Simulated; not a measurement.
# Al₂H+ (triplet): one geometry, many settings

Aim: run Al₂H+ (triplet) at one geometry under a spread of methods and options, and see what each costs and gives.

Program: an electronic-structure code, Gaussian basis. Level of theory: the settings change from run to run. These are calculated values, not measurements.

27 further runs of the same task are left out: 6 for a known fault of the program, 7 that didn't finish, 14 set aside as unsound or not needed.

### 1 The system

The geometry is a PBE0/def2-TZVP stationary point (not a proven minimum) of the parent state, kept for this charge and spin.

3 atoms, charge 1, spin multiplicity 3.

Atoms are counted from 1 here; the program's logs count them from 0.

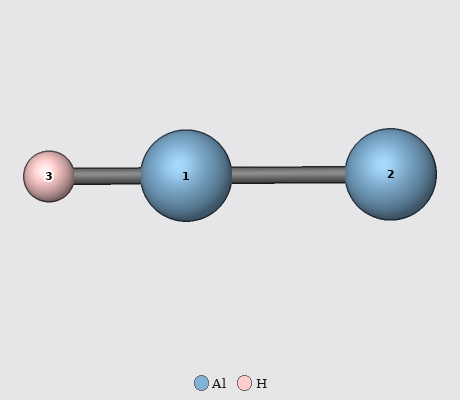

The geometry (aluminium light blue, hydrogen pink); atoms are numbered from 1 in the order of the file.

### 2 HF/def2-SVP

in.yaml reads:

```yaml
crystal:
  periodic: [false, false, false]
  atoms:
    - {symbol: Al, position_ang: [0.000000, 0.000000, 0.259056]}
    - {symbol: Al, position_ang: [0.000000, 0.000000, -2.101360]}
    - {symbol: H, position_ang: [0.000000, 0.000000, 1.842303]}
basis:
  gaussian: {orbitals: def2-SVP}
total_charge: 1
magnetization: {spin_polarized: false, initial_magnetization: 2}
hamiltonian: {xc: hf}
output: {orbitals: {seedname: orbitals}}
```

On the command line:

```
dft run in.yaml --threads 1 --pin off --events-out ev --progress --plain --max-ram 2393MiB
```

Output:

```text
Functional definition: HF
  name "HF"
  cite "Fock, Z. Phys. 61, 126 (1930) doi:10.1007/BF01340294"
  parent pbe
  exchange = exact_x
  correlation = 0
369 factors; integrals over basis functions are off by at most 1.0e-3 eV
mean field evaluation 1: about -13167.7856 eV, gradient 6.4e0 eV
mean field evaluation 2: about -13167.7889 eV, gradient 6.4e0 eV
mean field evaluation 4: about -13168.6011 eV, gradient 1.4e0 eV
mean field evaluation 8: about -13168.7123 eV, gradient 1.9e-1 eV
mean field evaluation 16: about -13168.6025 eV, gradient 1.4e0 eV
mean field -13168.71469590 eV, -483.9413389988 hartree, gradient 2.5e-5 eV, S^2 2.000000; 0 other end points of the search recorded, 0 dependent functions left out
reference -13168.71469590 eV, -483.9413389988 hartree; 14, 12 occupied and 27, 29 virtual orbitals, 369 factors
Total energy: -13168.71469590 eV, -483.9413389988 hartree
```

Wall time 0.21 s (1 thread of Arm Neoverse V1, shared host).

### 3 BCCD(T) on UHF/6-31++G**

in.yaml reads:

```yaml
crystal:
  periodic: [false, false, false]
  atoms:
    - {symbol: Al, position_ang: [0.000000, 0.000000, 0.259056]}
    - {symbol: Al, position_ang: [0.000000, 0.000000, -2.101360]}
    - {symbol: H, position_ang: [0.000000, 0.000000, 1.842303]}
basis:
  gaussian: {orbitals: "6-31++G**"}
total_charge: 1
magnetization: {spin_polarized: true, initial_magnetization: 2}
correlation: {method: bccd_t, electrons: outside_noble_gas}
scf: {lower_state_search: full}
```

The command is unchanged.

Output, cut to the lines that bear on the results:

```text
Functional definition: HF
  name "HF"
  cite "Fock, Z. Phys. 61, 126 (1930) doi:10.1007/BF01340294"
  parent pbe
[...]
419 factors; integrals over basis functions are off by at most 1.4e-3 eV
[...]
mean field -13172.44555591 eV, -484.0784455754 hartree, gradient 1.8e-6 eV, S^2 2.013497; 8 other end points of the search recorded, 0 dependent functions left out
determinant -13172.44555591 eV, -484.0784455754 hartree, with singles and doubles -13174.89978168 eV, -484.1686367090 hartree
determinant -13170.43149763 eV, -484.0044302987 hartree, with singles and doubles -13173.11858681 eV, -484.1031790048 hartree
determinant -13169.17161707 eV, -483.9581305421 hartree, with singles and doubles -13171.93698260 eV, -484.0597558509 hartree
10 core orbitals not correlated: weight in the atoms' cores, before any rotation towards them, 1.000 or more for the frozen orbitals, at most 0.000 for the correlated occupied ones
reference -13172.44555591 eV, -484.0784455754 hartree; 4, 2 occupied and 38, 40 virtual orbitals, 419 factors
second order -1.79906559 eV of doubles, -0.00000000 eV of singles
cycle   1  -2.43378013 eV  change   -1.1e-1 eV  update   2.0e-2
[...]
cycle  11  -2.44289794 eV  change   -6.7e-7 eV  update   4.0e-6
perturbative correction -0.08091688 eV, -0.0029736404 hartree
Total energy: -13174.96937072 eV, -484.1711940591 hartree
```

Wall time 2.7 s (1 thread of Arm Neoverse V1, shared host).

From the report: ⟨S²⟩ of the determinant 2.013 (pure triplet: 2.00); correlation -2.5238 eV; largest double amplitude 0.08.

### 4 CCSDT(Q)/B/6-31++G**

in.yaml: that of step 3 with these lines changed.

```diff
@@ -10,3 +10,4 @@
 magnetization: {spin_polarized: true, initial_magnetization: 2}
-correlation: {method: bccd_t, electrons: outside_noble_gas}
-scf: {lower_state_search: full}
+hamiltonian: {xc: {name: r2SCAN}}
+correlation: {method: ccsdt_q_b, electrons: valence}
+scf: {lower_state_search: light}
```

Launched as before.

Output, cut to the lines that bear on the results:

```text
Functional definition: r2SCAN
  name "r2SCAN"
  cite "Furness, Kaplan, Ning, Perdew & Sun, J. Phys. Chem. Lett. 11, 8208 (2020) doi:10.1021/acs.jpclett.0c02405"
  cite "Furness, Kaplan, Ning, Perdew & Sun, J. Phys. Chem. Lett. 11, 9248 (2020) doi:10.1021/acs.jpclett.0c03077"
  parent r2scan
[...]
770 factors; integrals over basis functions are off by at most 1.2e-7 eV
[...]
mean field -13197.84699130 eV, -485.0119311083 hartree, gradient 7.3e-6 eV, S^2 2.007385; 4 other end points of the search recorded, 0 dependent functions left out
10 core orbitals not correlated: weight in the atoms' cores, before any rotation towards them, 1.000 or more for the frozen orbitals, at most 0.000 for the correlated occupied ones
reference -13172.19452822 eV, -484.0692204778 hartree; 4, 2 occupied and 38, 40 virtual orbitals, 770 factors
second order -1.96608286 eV of doubles, -0.10318460 eV of singles
cycle   1  -2.44484934 eV  change   -3.8e-1 eV  update   6.7e-2
[...]
cycle  16  -2.73434765 eV  change    5.6e-7 eV  update   3.9e-7
perturbative correction -0.00350948 eV, -0.0001289709 hartree
Total energy: -13174.93238534 eV, -484.1698348715 hartree
```

Run time: 21 s. Hardware: 1 thread of Arm Neoverse V1, shared host; peak memory 0.26 GiB.

From the report: ⟨S²⟩ of the determinant 2.007 (pure triplet: 2.00); correlation -2.7379 eV; T1 0.017; largest double amplitude 0.09. The orbitals are Kohn-Sham ones, so correlation energy and T1 don't compare with those on Hartree-Fock orbitals.

### 5 CCSDT on ROHF/def2-SVPD

in.yaml reads:

```yaml
crystal:
  periodic: [false, false, false]
  atoms:
    - {symbol: Al, position_ang: [0.000000, 0.000000, 0.259056]}
    - {symbol: Al, position_ang: [0.000000, 0.000000, -2.101360]}
    - {symbol: H, position_ang: [0.000000, 0.000000, 1.842303]}
basis:
  gaussian: {orbitals: def2-SVPD}
total_charge: 1
magnetization: {spin_polarized: false, initial_magnetization: 2}
correlation: {method: ccsdt, electrons: outside_noble_gas, diis_vectors: 12}
output: {forces: true}
```

The command is unchanged.

Output, cut to the lines that bear on the results:

```text
Functional definition: HF
  name "HF"
  cite "Fock, Z. Phys. 61, 126 (1930) doi:10.1007/BF01340294"
  parent pbe
[...]
815 factors; integrals over basis functions are off by at most 1.6e-7 eV
[...]
mean field -13168.82703673 eV, -483.9454674482 hartree, gradient 1.7e-6 eV, S^2 2.000000; 4 other end points of the search recorded, 0 dependent functions left out
[...]
determinant -13168.82703673 eV, -483.9454674482 hartree, with singles and doubles -13171.47865219 eV, -484.0429125191 hartree
determinant -13166.75010423 eV, -483.8691415866 hartree, with singles and doubles -13169.78862275 eV, -483.9808050829 hartree
determinant -13165.52627141 eV, -483.8241665602 hartree, with singles and doubles -13168.49282897 eV, -483.9331855397 hartree
10 core orbitals not correlated: weight in the atoms' cores, before any rotation towards them, 1.000 or more for the frozen orbitals, at most 0.000 for the correlated occupied ones
reference -13168.82703673 eV, -483.9454674482 hartree; 4, 2 occupied and 42, 44 virtual orbitals, 815 factors
second order -1.92673443 eV of doubles, -0.03711531 eV of singles
cycle   1  -2.40452857 eV  change   -4.4e-1 eV  update   7.4e-2
[...]
cycle  16  -2.76319751 eV  change   -2.9e-7 eV  update   7.1e-7
[...]
Total energy: -13171.59023424 eV, -484.0470130836 hartree
Atom 0 at     0.000000     0.000000     0.259056 Å, force    -0.000000    -0.000000     1.788955 eV/Å
Atom 1 at     0.000000     0.000000    -2.101360 Å, force     0.000000    -0.000000    -1.572166 eV/Å
Atom 2 at     0.000000     0.000000     1.842303 Å, force     0.000000     0.000000    -0.216789 eV/Å
Dipole moment:     0.000000     0.000000    -0.150261 e Å
```

It took 69 s on 1 thread of Arm Neoverse V1, shared host; peak memory 0.66 GiB.

From the report: correlation -2.7632 eV; T1 0.041; largest double amplitude 0.09.

### 6 All runs side by side

```csv
level,correlated,functions,energy (eV),time
HF/def2-SVP,,41,-13168.7147,0.21 s
BCCD(T) on UHF/6-31++G**,outside noble gas,52,-13174.9694,2.7 s
CCSDT(Q)/B/6-31++G** (on r2SCAN orbitals),valence,52,-13174.9324,21 s
CCSDT on ROHF/def2-SVPD,outside noble gas,56,-13171.5902,69 s
```

### 7 What came out

| quantity | value |
| --- | --- |
| runs | 4 |
| quickest | HF/def2-SVP, 0.21 s |
| slowest | CCSDT on ROHF/def2-SVPD, 69 s |

Total energies in different bases, with other cores or another treatment of relativity can't be set against each other. CCSDT on ROHF/def2-SVPD took 329 times as long as HF/def2-SVP; the jobs differ in more than the method.
